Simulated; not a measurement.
# ZnNi3C (Pm-3m): a soft mode frozen in, part 2 of 3

Aim: this structure of ZnNi3C (Pm-3m) is to be tested for unstable modes, and one is followed downhill.

DFT PBEsol, scalar-relativistic, plane waves, PAW; PAW set soft_1.

So far, highest frequency on the path or at a solved wavevector (cm⁻¹): step 2 (phonons on a q mesh) 751. Also lowest frequency on the path (cm⁻¹): step 2 -48.4.

### Step 5. Energy along the mode, all amplitudes (two of the runs are shown above)

An imaginary frequency means negative curvature, so the energy should fall and then rise again as anharmonic terms take over.

This step gave:

- depth at the lowest point sampled: 0.276 meV/atom
- largest atomic shift at that point: 0.08 Å

Table of energy from the parent by largest atomic shift:

| largest atomic shift (Å) | energy from the parent (meV/atom) |
| --- | --- |
| 0.0000 | 0 |
| 0.0400 | -0.13 |
| 0.0800 | -0.276 |
| 0.1400 | 0.508 |
| 0.2200 | 5.19 |

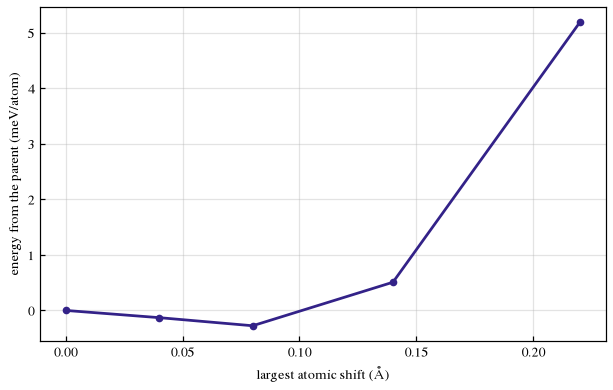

Energy from the parent, plotted against largest atomic shift.

Displacement at unit largest shift by atom:

| atom | x (Å) | y (Å) | z (Å) | size |
| --- | --- | --- | --- | --- |
| Zn1 | -0.234 | -0.234 | 0.000 | 0.331 |
| Zn2 | 0.234 | 0.234 | 0.000 | 0.331 |
| Ni3 | 0.000 | 0.000 | 0.000 | 0.000 |
| Ni4 | 0.000 | 0.000 | 0.000 | 0.000 |
| Ni5 | -0.707 | -0.707 | 0.000 | 1.000 |
| Ni6 | 0.707 | 0.707 | 0.000 | 1.000 |
| Ni7 | 0.000 | 0.000 | 0.000 | 0.000 |
| Ni8 | 0.000 | 0.000 | 0.000 | 0.000 |
| C9 | 0.000 | 0.000 | 0.000 | 0.000 |
| C10 | 0.000 | 0.000 | 0.000 | 0.000 |

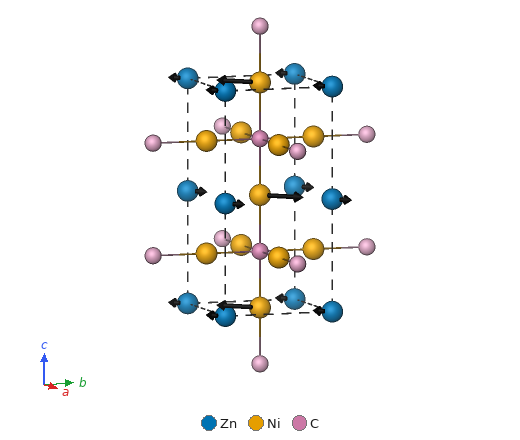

Displacement at unit largest shift as arrows, the longest 1.000 Å. Some periodic images of atoms are drawn too.

The lowest of the steps tried is at 0.08 Å, 0.276 meV/atom below the parent; the bottom of the well need not coincide with a step.

### Step 6. Relaxing from the distorted cell

Starting from the lowest point found, all atoms and the cell are let go, so that strain and other modes of the same symmetry can join in.

input.yaml

```yaml
crystal:
  lattice:
    - [3.7198786686, 0.0, 0.0]
    - [0.0, 3.7198786686, 0.0]
    - [0.0, 0.0, 7.4397573372]
  atoms:
    - { symbol: Zn, position: [-0.0050364673, -0.0050364673, 0.0] }
    - { symbol: Zn, position: [0.0050364673, 0.0050364673, 0.5] }
    - { symbol: Ni, position: [0.0, 0.5, 0.25] }
    - { symbol: Ni, position: [0.0, 0.5, 0.75] }
    - { symbol: Ni, position: [0.4847929066, 0.4847929066, 0.0] }
    - { symbol: Ni, position: [0.5152070934, 0.5152070934, 0.5] }
    - { symbol: Ni, position: [0.5, 0.0, 0.25] }
    - { symbol: Ni, position: [0.5, 0.0, 0.75] }
    - { symbol: C, position: [0.5, 0.5, 0.25] }
    - { symbol: C, position: [0.5, 0.5, 0.75] }
kpoints:
  mp_grid: { grid: [10, 10, 6] }
hamiltonian:
  xc: pbesol
  pseudopotentials: { kind: paw, paw: { folder: soft_1 }, xc_functional: pbe }
scf:
  occupations: { method: methfessel_paxton, width: 0.2 }
output:
  forces: true
  stress: true
  eigenvalues: true
relax:
  adjacent_minimum: "off"
  f_tol: 0.002
  max_steps: 120
  cell: { stress_tol: 0.03 }
```

Run with:

```bash
$ dft run input.yaml --threads 4 --pin off --max-ram 10240MiB --backend cpu --events-out ev --progress --plain --runs-dir out
```

Numbers of over 12 decimals in the logs are rounded to 6 here.

Output:

```text
[...]
Crystal: 10 atoms, lattice volume = 102.948 Å³
Basis set: ecut = 420 eV, 2041 PW (Γ), exchange–correlation on 50×50×100 points (8 copies of the dense FFT grid, shifted against one another)
Bands: 84, of which v1, the nominal top of the filled ones, is band 70 counted from 1 (69 counted from 0)
Symmetry: 8 space group operations
[...]
k-points: 124 of 600
[...]
SCF iter   1: F=—  HF=-41888.044967 eV  |F-HF|=—  |Δ(HF+E_count)|=         —  Δρ=7.30e-2  dr2=6.79e0  ethr=3.10e-3  ⟨swp⟩=5.1  Hψ=37617  notcnv=0  defer=21
[...]
SCF iter  10: F=-41886.028700 eV  HF=-41886.028700 eV  |F-HF|=8.16e-8  |Δ(HF+E_count)|=   9.57e-8  S|Δr|=    0.00e0  Δρ=1.16e-5  dr2=7.63e-8  ethr=7.14e-11  ⟨swp⟩=11.9  Hψ=55804  notcnv=0
SCF 1 converged in 10 iterations: F = -41886.028700 eV  dr2 = 7.63e-8
[...]
relax step   1: F+E_penalty+E_count = -41886.02870020 eV  Δ(F+E_penalty+E_count) = +0.000e0 eV  max|allowed force component| = 1.358e-2 eV/Å  Δτ_max = 0.0000 Å  P = +0.006 GPa  Ω = 102.948 Å³  (10 SCF iters, dr2 threshold 1.00e-7 eV, accepted)
[...]
SCF iter   4: F=-41886.028820 eV  HF=-41886.028820 eV  |F-HF|=6.92e-8  |Δ(HF+E_count)|=   2.17e-7  S|Δr|=    0.00e0  Δρ=1.25e-5  dr2=1.12e-7  ethr=1.50e-10  ⟨swp⟩=3.9  Hψ=42578  notcnv=0
SCF 2 converged in 4 iterations: F = -41886.028820 eV  dr2 = 1.12e-7
[...]
relax step   2: F+E_penalty+E_count = -41886.02881995 eV  Δ(F+E_penalty+E_count) = -1.197e-4 eV  max|allowed force component| = 1.103e-2 eV/Å  Δτ_max = 0.0008 Å  P = +0.003 GPa  Ω = 102.948 Å³  energy of the carried Pulay correction = -5.252e-7 eV  (4 SCF iters, dr2 threshold 2.09e-7 eV, accepted)
Crystal: 10 atoms, lattice volume = 102.946 Å³
[...]
SCF iter   5: F=-41886.028965 eV  HF=-41886.028965 eV  |F-HF|=5.18e-8  |Δ(HF+E_count)|=   1.56e-7  S|Δr|=    0.00e0  Δρ=9.06e-6  dr2=7.86e-8  ethr=7.70e-11  ⟨swp⟩=3.6  Hψ=45538  notcnv=0
SCF 3 converged in 5 iterations: F = -41886.028965 eV  dr2 = 7.86e-8
relax step   3: F+E_penalty+E_count = -41886.02896472 eV  Δ(F+E_penalty+E_count) = -1.448e-4 eV  max|allowed force component| = 3.846e-3 eV/Å  Δτ_max = 0.0020 Å  P = +0.005 GPa  Ω = 102.946 Å³  energy of the carried Pulay correction = +1.509e-6 eV  (5 SCF iters, dr2 threshold 1.08e-7 eV, accepted)
[...]
relax step   4: F+E_penalty+E_count = -41886.02896800 eV  Δ(F+E_penalty+E_count) = -3.278e-6 eV  max|allowed force component| = 3.118e-3 eV/Å  Δτ_max = 0.0007 Å  P = -0.005 GPa  Ω = 102.951 Å³  energy of the carried Pulay correction = -2.989e-6 eV  (6 SCF iters, dr2 threshold 9.25e-10 eV, accepted)
[...]
relax step   5: F+E_penalty+E_count = -41886.02900897 eV  Δ(F+E_penalty+E_count) = -4.097e-5 eV  max|allowed force component| = 4.655e-4 eV/Å  Δτ_max = 0.0038 Å  P = +0.039 GPa  Ω = 102.929 Å³  energy of the carried Pulay correction = +1.910e-5 eV  (8 SCF iters, dr2 threshold 6.08e-10 eV, accepted)
[...]
relax step   6: F+E_penalty+E_count = -41886.02901089 eV  Δ(F+E_penalty+E_count) = -1.926e-6 eV  max|allowed force component| = 1.708e-4 eV/Å  Δτ_max = 0.0007 Å  P = +0.038 GPa  Ω = 102.929 Å³  energy of the carried Pulay correction = +1.886e-5 eV  (5 SCF iters, dr2 threshold 6.23e-9 eV, accepted)
[...]
relax step   7: F+E_penalty+E_count = -41886.02897846 eV  Δ(F+E_penalty+E_count) = +3.243e-5 eV  max|allowed force component| = 2.167e-4 eV/Å  Δτ_max = 0.0005 Å  P = -0.031 GPa  Ω = 102.962 Å³  energy of the carried Pulay correction = -1.444e-5 eV  (6 SCF iters, dr2 threshold 4.81e-9 eV, accepted)
[...]
relax step   8: F+E_penalty+E_count = -41886.02899514 eV  Δ(F+E_penalty+E_count) = -1.668e-5 eV  max|allowed force component| = 2.989e-5 eV/Å  Δτ_max = 0.0004 Å  P = -0.000 GPa  Ω = 102.947 Å³  energy of the carried Pulay correction = +5.182e-7 eV  (5 SCF iters, dr2 threshold 3.97e-9 eV, accepted)
[...]
SCF iter   5: F=-41886.028996 eV  HF=-41886.028996 eV  |F-HF|=4.37e-11  |Δ(HF+E_count)|=  7.28e-12  S|Δr|=    0.00e0  Δρ=1.89e-7  dr2=3.47e-11  ethr=1.00e-12  ⟨swp⟩=6.5  Hψ=45579  notcnv=0
SCF 9 converged in 5 iterations: F = -41886.028996 eV  dr2 = 3.47e-11
relax step   9: F+E_penalty+E_count = -41886.02899620 eV  Δ(F+E_penalty+E_count) = -1.064e-6 eV  max|allowed force component| = 3.185e-5 eV/Å  Δτ_max = 0.0000 Å  P = +0.000 GPa  Ω = 102.947 Å³  stress off target by 1.07e-3 GPa  SCF on the basis re-selected at this cell (its energy is not comparable with the rows above)  (5 SCF iters)
basis re-selected at this cell: Δ(F+E_penalty+E_count) = -1.064e-6 eV, ΔP = +0.000 GPa vs the last step (what re-selecting the basis moved, of the pressure what is left beyond the Pulay correction that the steps carried, after the strain that the cell walked since its last selection, with what the two solves' SCF thresholds leave and, on support functions, any second-order correction that the steps lacked; it is no m [...]
SCF converged after 5 iterations
[...]
Free energy (F): -41886.028996 eV
[...]
Internal energy: -41886.016481 eV  (E = F + TS)
E sigma→0 (E₀):  -41886.025867 eV
Entropy (-TS):   -0.012515 eV (-1.252 meV/atom)
Fermi energy:    16.029157 eV
[...]
--- Forces (eV/Å), atoms counted from 1 ---
  atom   1  Zn    -0.00003185    -0.00003185     0.00000000
  atom   2  Zn     0.00003185     0.00003185     0.00000000
  atom   3  Ni    -0.00000000     0.00000000     0.00000000
  atom   4  Ni    -0.00000000    -0.00000000     0.00000000
  atom   5  Ni    -0.00000166    -0.00000166     0.00000000
  atom   6  Ni     0.00000166     0.00000166     0.00000000
  atom   7  Ni    -0.00000000    -0.00000000     0.00000000
  atom   8  Ni    -0.00000000    -0.00000000    -0.00000000
  atom   9  C     -0.00000000    -0.00000000     0.00000000
  atom  10  C     -0.00000000    -0.00000000    -0.00000000
  max |Σ_I F_I| component: 6.86e-28 eV/Å
--- Stress (GPa, compression-positive) ---
        0.000542       0.000201       0.000000
        0.000201       0.000542       0.000000
        0.000000       0.000000      -0.001066
  P = ⅓ Tr σ = 0.0000 GPa (0.000 kbar)
--- Band table (eV; the first three rows and the last of 124) ---
  k-point 0: bands = [... 66 lower, 15.2472, 15.2479, 15.2584, 15.5555, 16.2025, 16.2189, 18.9278, 19.2230, ... 10 higher]
  k-point 1: bands = [... 66 lower, 15.2480, 15.2850, 15.3101, 15.5283, 16.1250, 16.1432, 18.9399, 19.2019, ... 10 higher]
  k-point 2: bands = [... 66 lower, 15.2479, 15.4374, 15.4477, 15.4642, 15.9244, 15.9453, 18.9834, 19.1423, ... 10 higher]
  k-point 123: bands = [... 66 lower, 15.4618, 15.4618, 15.8026, 15.8026, 15.8076, 15.8076, 17.4633, 17.4633, ... 10 higher]
--- Relaxed structure (8 steps of the walk, 8 accepted, 1 SCFs on fresh bases) ---
  F+E_penalty+E_count = -41886.02899620 eV   max|allowed force component| = 3.185e-5 eV/Å   (the final SCF, on the basis selected at the relaxed cell)
  cell:  # Å, volume = 102.9471 Å³
    - [3.721566, 0.00179643, 0.0]
    - [0.00179643, 3.721566, 0.0]
    - [0.0, 0.0, 7.432977]
  atoms:
    - { symbol: Zn, position: [-0.00505211, -0.00505211, 0] }
    - { symbol: Zn, position: [0.00505211, 0.00505211, 0.5] }
    - { symbol: Ni, position: [0.0, 0.500000, 0.25] }
    - { symbol: Ni, position: [0.0, 0.500000, 0.75] }
    - { symbol: Ni, position: [0.486281, 0.486281, 0] }
    - { symbol: Ni, position: [0.513719, 0.513719, 0.5] }
    - { symbol: Ni, position: [0.500000, 0.0, 0.25] }
    - { symbol: Ni, position: [0.500000, 0.0, 0.75] }
    - { symbol: C, position: [0.5, 0.5, 0.25] }
    - { symbol: C, position: [0.5, 0.5, 0.75] }
```

Run time: 2.3 min. Hardware: 4 threads of Intel Xeon Platinum 8375C at 2.90GHz (Ice Lake), shared host; peak memory 1.1 GiB; 8.7 min of CPU time.

The steps of the relaxation:

| step | energy less that of the first step (eV) | largest force component (eV/Å) | pressure (GPa) | volume (Å³) |
| --- | --- | --- | --- | --- |
| 1 | 0.0000 | 0.0136 | 0.01 | 102.95 |
| 2 | -0.0001 | 0.0110 | 0.00 | 102.95 |
| 3 | -0.0003 | 0.0038 | 0.00 | 102.95 |
| 4 | -0.0003 | 0.0031 | -0.01 | 102.95 |
| 5 | -0.0003 | 0.0005 | 0.04 | 102.93 |
| 6 | -0.0003 | 0.0002 | 0.04 | 102.93 |
| 7 | -0.0003 | 0.0002 | -0.03 | 102.96 |
| 8 | -0.0003 | 0.0000 | 0.00 | 102.95 |
| 9* | -0.0003 | 0.0000 | 0.00 | 102.95 |

Relaxation steps marked * repeat the geometry before them on a plane-wave basis chosen anew for their cell, so energy and pressure can jump there.

Forces are held to the 8 operations that the run works with; a distortion that breaks them can't arise in this run.

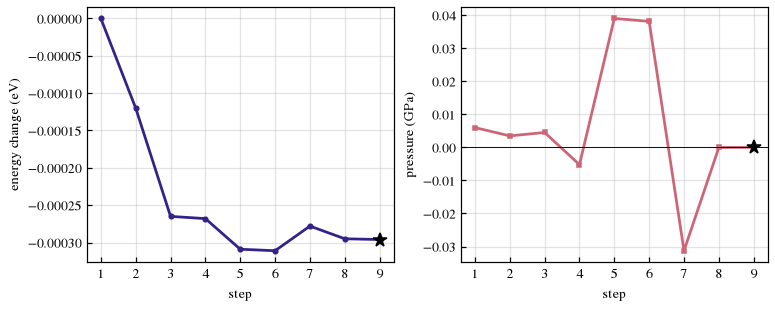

Energy and pressure along the relaxation. Stars mark steps on a basis chosen anew.

| conventional cell, symmetrised | before | after | change |
| --- | --- | --- | --- |
| a (Å) | 5.261 | 5.261 | -0.0 % |
| b (Å) | 5.261 | 5.266 | +0.1 % |
| c (Å) | 7.440 | 7.433 | -0.1 % |
| volume (Å³/atom) | 10.29 | 10.29 | -0.0 % |

Numbers from this step:

| Item | Value |
| --- | --- |
| pressure | 6.25e-6 GPa |

The distorted start has space group Cmcm; the relaxation ends in Cmcm.

### Step 7. The new phase in its own primitive cell

The relaxed structure is symmetrised, reduced to its primitive cell and relaxed tightly, as its phonons need.

input.yaml, the sections that differ from step 6:

```yaml
crystal:
  lattice:
    - [2.6302744622, -2.6328149941, 0.0]
    - [2.6302744622, 2.6328149941, 0.0]
    - [0.0, 0.0, 7.4329770345]
  atoms:
    - { symbol: Zn, position: [0.0050521141, 0.9949478859, 0.75] }
    - { symbol: Zn, position: [0.9949478859, 0.0050521141, 0.25] }
    - { symbol: Ni, position: [0.5, 0.0, 0.0] }
    - { symbol: Ni, position: [0.5, 0.0, 0.5] }
    - { symbol: Ni, position: [0.5137185659, 0.4862814341, 0.75] }
    - { symbol: Ni, position: [0.4862814341, 0.5137185659, 0.25] }
    - { symbol: Ni, position: [0.0, 0.5, 0.0] }
    - { symbol: Ni, position: [0.0, 0.5, 0.5] }
    - { symbol: C, position: [0.5, 0.5, 0.0] }
    - { symbol: C, position: [0.5, 0.5, 0.5] }
relax:
  adjacent_minimum: "off"
  f_tol: 0.001
  max_steps: 60
  cell: { stress_tol: 0.01 }
# kpoints, hamiltonian, scf, output: as in step 6
```

Output:

```text
[...]
Crystal: 10 atoms, lattice volume = 102.947 Å³
Basis set: ecut = 420 eV, 2041 PW (Γ), exchange–correlation on 50×50×100 points (8 copies of the dense FFT grid, shifted against one another)
Bands: 84, of which v1, the nominal top of the filled ones, is band 70 counted from 1 (69 counted from 0)
Symmetry: 8 space group operations
[...]
k-points: 124 of 600
[...]
- { symbol: Zn, position: [0.9949478859, 0.00505211, 0.25] }
    - { symbol: Ni, position: [0.5, 0.0, 0.0] }
    - { symbol: Ni, position: [0.5, 0.0, 0.5] }
    - { symbol: Ni, position: [0.5137185659, 0.4862814341, 0.750000] }
    - { symbol: Ni, position: [0.4862814341, 0.5137185659, 0.25] }
    - { symbol: Ni, position: [0.0, 0.5, 0.0] }
    - { symbol: Ni, position: [0.0, 0.5, 0.5] }
    - { symbol: C, position: [0.5, 0.5, 0.0] }
    - { symbol: C, position: [0.5, 0.5, 0.5] }
[key lines of the parts left out:]
SCF converged after 7 iterations
Free energy (F): -41886.028996 eV
Fermi energy:    16.029158 eV
P = ⅓ Tr σ = -0.0000 GPa (-0.000 kbar)
```

It took 38 s on 4 threads; peak memory 1.1 GiB; 2.4 min of CPU time.

Little changed from the start: no atom moved by 0.005 Å and no cell edge by 0.1 %.

This step gave:

```yaml
pressure: -1.31e-7 GPa
```

The largest force component left is 0.046 meV/Å and the pressure is 0.000 GPa, within the tolerances set. The cell now holds 10.29 Å³/atom.

(Continued in part 3 of 3.)

[Logs are printed without paths, hosts, clocks, repeated set-up lines and the standing remarks that a program may print on its own settings, such as how far it seeks lower states.]

[Hosts, paths, dates, database ids (printed as entryN), source tags and the programs' standing remarks are cut or masked in the printed files.]
